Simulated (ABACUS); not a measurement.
**Single-point calculation at one volume of an equation of state, with input and output: AlP (part 1 of 2)**

- system: AlP (F-43m, 2 atoms in the cell)
- method: Kohn-Sham DFT of a periodic cell, PBE, PseudoDojo NC SR 0.4.1 PBE standard, no spin polarisation (ABACUS 3.10.1)

The structure derives from an entry of the Crystallography Open Database. It belongs to a series of runs on one base structure; here: volume scaled by 0.94.

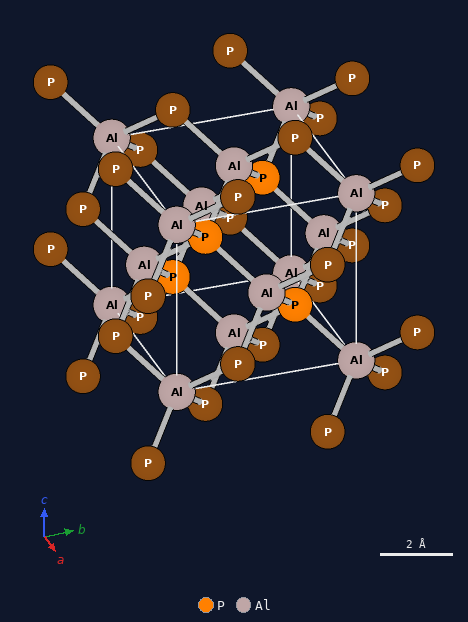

Fig. 1: The input geometry (ball-and-stick view of the cell 4 times as large as that of the calculation, set on its symmetry axes, seen at an oblique angle; neighbours outside the cell are drawn fainter). Near neighbours in the crystal (not all of them lie inside the picture): P has 4 Al at 2.31 Å; Al has 4 P at 2.31 Å.

## The input
```
INPUT_PARAMETERS
suffix              AlP
calculation         scf
basis_type          lcao
pseudo_dir          ./
orbital_dir         ./
symmetry            1
dft_functional      pbe
ecutwfc             100
pseudo_rcut         10
nspin               1
nbands              8
ks_solver           genelpa
smearing_method     fd
smearing_sigma      0.00367493
scf_thr             1e-07
scf_nmax            100
mixing_type         broyden
mixing_beta         0.7
cal_force           1
cal_stress          1
out_mul             1
```

## File STRU
```
ATOMIC_SPECIES
P 30.9738 P.upf
Al 26.9815 Al.upf

NUMERICAL_ORBITAL
P_confined-atom_7au_1s1p.orb
Al_confined-atom_8au_1s1p.orb

LATTICE_CONSTANT
1.8897261246

LATTICE_VECTORS
0.0000000000 2.6698619393 2.6698619393
2.6698619393 0.0000000000 2.6698619393
2.6698619393 2.6698619393 0.0000000000

ATOMIC_POSITIONS
Direct

P
0.0
1
0.7500000000 0.7500000000 0.7500000000 1 1 1

Al
0.0
1
0.0000000000 0.0000000000 0.0000000000 1 1 1
```

## File KPT
```
K_POINTS
0
Gamma
8 8 8 0 0 0
```

Launch command:
```bash
OMP_NUM_THREADS=1 mpirun -np 4 abacus > log
```

## Log
```
ABACUS v3.10.1

               Atomic-orbital Based Ab-initio Computation at UStc

 ------------------------------------------------------------------------------------

 READING GENERAL INFORMATION
                           global_out_dir = OUT.AlP/
                           global_in_card = INPUT
                               pseudo_dir = ./
                              orbital_dir = ./
                                    DSIZE = 4
                                    GSIZE = 1

 READING UNITCELL INFORMATION
                                    ntype = 2
                  lattice constant (Bohr) = 1.88973
              lattice constant (Angstrom) = 1

 READING ATOM TYPE 1
                               atom label = P
                      L=0, number of zeta = 1
                      L=1, number of zeta = 1
             number of atom for this type = 1

 READING ATOM TYPE 2
                               atom label = Al
                      L=0, number of zeta = 1
                      L=1, number of zeta = 1
             number of atom for this type = 1

                        TOTAL ATOM NUMBER = 2
DIRECT COORDINATES
    atom                   x                   y                   z     mag                  vx                  vy                  vz
taud_P1            0.7500000000        0.7500000000        0.7500000000  0.0000        0.0000000000        0.0000000000        0.0000000000
taud_Al1            0.0000000000        0.0000000000        0.0000000000  0.0000        0.0000000000        0.0000000000        0.0000000000

                          Volume (Bohr^3) = 256.858
                             Volume (A^3) = 38.0624

 Lattice vectors: (Cartesian coordinate: in unit of a_0)
                   +0            +2.66986            +2.66986
             +2.66986                  +0            +2.66986
             +2.66986            +2.66986                  +0
 Reciprocal vectors: (Cartesian coordinate: in unit of 2 pi/a_0)
            -0.187276           +0.187276           +0.187276
            +0.187276           -0.187276           +0.187276
            +0.187276           +0.187276           -0.187276
 The esolver type has been set to : ksdft_lcao

                PAO radial cut off (Bohr) = 10

 Read in pseudopotential file is P.upf
                     pseudopotential type = NC
          exchange-correlation functional = PBE
                 nonlocal core correction = 1
                        valence electrons = 5
                                     lmax = 2
                           number of zeta = 2
                     number of projectors = 6
                           L of projector = 0
                           L of projector = 0
                           L of projector = 1
                           L of projector = 1
                           L of projector = 2
                           L of projector = 2
                PAO radial cut off (Bohr) = 10

 Read in pseudopotential file is Al.upf
                     pseudopotential type = NC
          exchange-correlation functional = PBE
                 nonlocal core correction = 1
                        valence electrons = 3
                                     lmax = 2
                           number of zeta = 2
                     number of projectors = 6
                           L of projector = 0
                           L of projector = 0
                           L of projector = 1
                           L of projector = 1
                           L of projector = 2
                           L of projector = 2
     initial pseudo atomic orbital number = 8

 SETUP THE ELECTRONS NUMBER
             electron number of element P = 5
       total electron number of element P = 5
            electron number of element Al = 3
      total electron number of element Al = 3
            AUTOSET number of electrons:  = 8
                           occupied bands = 4
                                   NLOCAL = 8
                                   NBANDS = 8
                                   NBANDS = 8
                                   NLOCAL = 8

 SETUP THE PLANE WAVE BASIS
 energy cutoff for charge/potential (unit:Ry) = 400
            fft grid for charge/potential = [ 45, 45, 45 ]
                        fft grid division = [ 3, 3, 3 ]
        big fft grid for charge/potential = [ 15, 15, 15 ]
                                     nbxx = 900
                                     nrxx = 24300

 SETUP PLANE WAVES FOR CHARGE/POTENTIAL
                    number of plane waves = 34621
                         number of sticks = 1393

 PARALLEL PW FOR CHARGE/POTENTIAL
     PROC   COLUMNS(POT)             PW
        1            348           8654
        2            348           8655
        3            348           8654
        4            349           8658
 --------------- sum -------------------
        4           1393          34621
                            number of |g| = 344
                                  max |g| = 36.0542
                                  min |g| = 0

----------- Double Check Mixing Parameters Begin ------------
mixing_type: broyden
mixing_beta: 0.7
mixing_gg0: 1
mixing_gg0_min: 0.1
mixing_ndim: 8
----------- Double Check Mixing Parameters End ------------

 LATTICE VECTORS: (CARTESIAN COORDINATE: IN UNIT OF A0)
                   +0            +2.66986            +2.66986
             +2.66986                  +0            +2.66986
             +2.66986            +2.66986                  +0
                       right hand lattice = 1
                                   NORM_A = 3.77575
                                   NORM_B = 3.77575
                                   NORM_C = 3.77575
                           ALPHA (DEGREE) = 60
                           BETA  (DEGREE) = 60
                           GAMMA (DEGREE) = 60

 The lattice vectors have been changed (STRU_SIMPLE.cif)

(for optimal symmetric configuration:)
                             BRAVAIS TYPE = 3
                     BRAVAIS LATTICE NAME = 03. Cubic F (face-centered)
                                    ibrav = 3
                                    IBRAV = 3
                                  BRAVAIS = FACE CENTERED CUBIC
                       LATTICE CONSTANT A = 5.33972
Original cell was already a primitive cell.
                        ROTATION MATRICES = 48
              PURE POINT GROUP OPERATIONS = 24
                   SPACE GROUP OPERATIONS = 24
                                       C2 = 3
                                       C3 = 8
                                       C4 = 0
                                       C6 = 0
                                       S1 = 6
                                       S3 = 0
                                       S4 = 6
                                       S6 = 0
                              POINT GROUP = T_d
                                       C2 = 3
                                       C3 = 8
                                       C4 = 0
                                       C6 = 0
                                       S1 = 6
                                       S3 = 0
                                       S4 = 6
                                       S6 = 0
               POINT GROUP IN SPACE GROUP = T_d

 SETUP K-POINTS
                                    nspin = 1
                   Input type of k points = Monkhorst-Pack(Gamma)
                                   nkstot = 512
                       right hand lattice = 1
(for reciprocal lattice: )
                             BRAVAIS TYPE = 2
                     BRAVAIS LATTICE NAME = 02. Cubic I (body-centered)
                                    ibrav = 2
                       right hand lattice = 1
(for k-lattice: )
                             BRAVAIS TYPE = 2
                     BRAVAIS LATTICE NAME = 02. Cubic I (body-centered)
                                    ibrav = 2
                       right hand lattice = 1
                        ROTATION MATRICES = 48
                               nkstot_ibz = 29
K-POINTS REDUCTION ACCORDING TO SYMMETRY
     IBZ    DIRECT_X    DIRECT_Y    DIRECT_Z  WEIGHT  ibz2bz
       1  0.00000000  0.00000000  0.00000000  0.0020       0
       2  0.12500000  0.12500000  0.12500000  0.0156       1
       3  0.25000000  0.25000000  0.25000000  0.0156       2
       4  0.37500000  0.37500000  0.37500000  0.0156       3
       5  0.50000000  0.50000000  0.50000000  0.0078       4
       6  0.12500000  0.12500000  0.00000000  0.0117       9
       7  0.25000000  0.25000000  0.12500000  0.0469      10
       8  0.37500000  0.37500000  0.25000000  0.0469      11
       9  0.50000000  0.50000000  0.37500000  0.0469      12
      10  0.50000000  0.37500000  0.37500000  0.0469      13
      11  0.37500000  0.25000000  0.25000000  0.0469      14
      12  0.12500000  0.12500000  0.25000000  0.0234      15
      13  0.25000000  0.25000000  0.00000000  0.0117      18
      14  0.37500000  0.37500000  0.12500000  0.0469      19
      15  0.50000000  0.50000000  0.25000000  0.0469      20
      16 -0.37500000  0.37500000  0.37500000  0.0469      21
      17  0.50000000  0.25000000  0.25000000  0.0234      22
      18  0.37500000  0.37500000  0.00000000  0.0117      27
      19  0.50000000  0.50000000  0.12500000  0.0469      28
      20 -0.25000000  0.37500000  0.37500000  0.0234      29
      21  0.50000000  0.50000000  0.00000000  0.0059      36
      22  0.37500000  0.25000000  0.12500000  0.0469      83
      23  0.50000000  0.37500000  0.25000000  0.0938      84
      24  0.50000000  0.37500000 -0.37500000  0.0469      85
      25  0.50000000  0.37500000  0.12500000  0.0469      92
      26  0.50000000  0.37500000 -0.25000000  0.0938      93
      27 -0.37500000  0.37500000  0.25000000  0.0469      94
      28 -0.12500000  0.50000000  0.37500000  0.0234     101
      29  0.50000000  0.25000000 -0.25000000  0.0117     166

                               nkstot now = 29
[... K-POINTS DIRECT COORDINATES: 29 rows ...]

           k-point number in this process = 29
       minimum distributed K point number = 29
[... stars of the k points ...]

[... K-POINTS CARTESIAN COORDINATES: 29 rows ...]

[... K-POINTS DIRECT COORDINATES: 29 rows ...]

 SETUP PLANE WAVES FOR WAVE FUNCTIONS
     energy cutoff for wavefunc (unit:Ry) = 100
              fft grid for wave functions = [ 45, 45, 45 ]
                    number of plane waves = 5577
                         number of sticks = 421

 PARALLEL PW FOR WAVE FUNCTIONS
     PROC   COLUMNS(POT)             PW
        1            105           1394
        2            105           1394
        3            106           1395
        4            105           1394
 --------------- sum -------------------
        4            421           5577
```
